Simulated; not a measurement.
**AlCl$_{2}$F: single-point calculation**

System: AlCl$_{2}$F.
Method: RHF-MP2, frozen core/def2-QZVPP.

The geometry comes from this level: PBE0-D4/def2-TZVP.

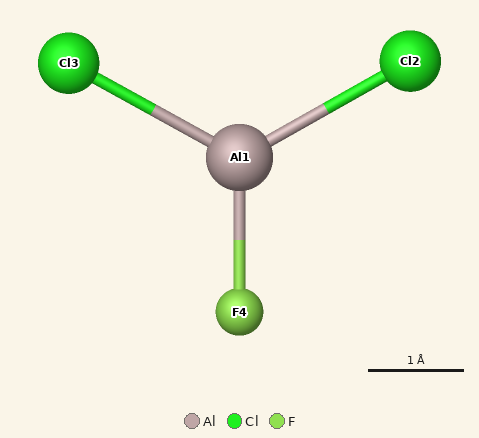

Fig. 1: The structure as given in the input (ball-and-stick view, seen at a tilt; atoms are numbered from 1 in the order of the input). Sticks mark near contacts. Bond lengths as drawn: Al–Cl 2.06 Å and Al–F 1.63 Å.

**Input file**
```yaml
crystal:
  periodic: [false, false, false]
  atoms:
    - {symbol: Al, position_ang: [-0.586805, -1.422273, 0.429898]}
    - {symbol: Cl, position_ang: [-0.765908, -2.334798, -1.413581]}
    - {symbol: Cl, position_ang: [0.905468, -1.950822, 1.755397]}
    - {symbol: F, position_ang: [-1.649567, -0.256004, 0.849105]}
basis:
  gaussian: {orbitals: "def2-QZVPP.json"}
correlation: {method: mp2}
```

Run as:
```bash
dft run in.yaml --threads 8 --pin off --events-out ev --progress --plain --max-ram 19148MiB
```

**Output**
```
Functional definition: HF
  name "HF"
  cite "Fock, Z. Phys. 61, 126 (1930) doi:10.1007/BF01340294"
  parent pbe
  exchange = exact_x
  correlation = 0
1593 factors; integrals over basis functions are off by at most 8.7e-4 eV
mean field evaluation 1: about -34303.4806 eV, gradient 3.3e1 eV
mean field evaluation 2: about -34303.5730 eV, gradient 3.3e1 eV
mean field evaluation 4: about -34305.5563 eV, gradient 1.7e0 eV
mean field evaluation 8: about -34305.5803 eV, gradient 1.9e-1 eV
mean field -34305.58047052 eV, -1260.7068291339 hartree, gradient 2.4e-6 eV, S^2 0.000000; 0 other end points of the search recorded, 0 dependent functions left out
16 core orbitals not correlated: weight in the atoms' cores, before any rotation towards them, 1.000 or more for the frozen orbitals, at most 0.000 for the correlated occupied ones
reference -34305.58047052 eV, -1260.7068291339 hartree; 12, 12 occupied and 239, 239 virtual orbitals, 1593 factors
second order -20.75070721 eV of doubles, -0.00000000 eV of singles
Total energy: -34326.33117772 eV, -1261.4694035584 hartree
```

**Results in brief**

```tsv
quantity	value
outcome	converged
total energy	−34326.3312 eV
mean-field energy	−34305.5805 eV
SCF solution under orbital rotations	stable
hardware	8 threads of Intel Xeon @ 2.50GHz, 180 GiB of memory available, shared host
wall time	8.6 s (CPU time 34 s)
peak memory	0.75 GiB
```
